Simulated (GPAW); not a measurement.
# ZnS₂: how losses change with momentum transfer

ZnS₂, cubic, space group Pa3̄ (No. 205), a = 5.945 Å. GPAW computed the loss function with LDA in the random-phase approximation, with local fields, on 4 × 4 × 4 k-points and with Lorentzian lines of 0.40 eV full width. Each curve belongs to one momentum that the fast electron hands over, and is widened by a Gaussian of 0.8 eV, much as a spectrometer would do.

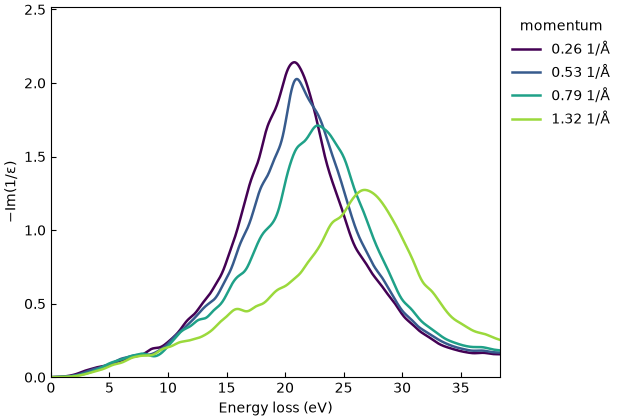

| momentum (1/Å) | highest point (eV) | its height |
| --- | --- | --- |
| 0.26 | 20.8 | 2.14 |
| 0.53 | 21.0 | 2.03 |
| 0.79 | 22.8 | 1.71 |
| 1.32 | 26.8 | 1.27 |

The highest point moves up with momentum, from 20.8 to 26.8 eV. Such a step can come from weight that passes from one maximum to another, rather than from one excitation that shifts. The momentum points along a cube edge.

Small ripples in the curves can come from the mesh. The structure is taken as given: this run doesn't tell whether it is the form that the compound takes at room conditions.

The run (GPAW, whole script, LDA, ZnS2, 12 atoms, k-mesh 4×4×4, cutoff 600 eV, screening cutoff 50 eV) took 9.4 min on 4 MPI ranks of Arm Neoverse V1, shared host.
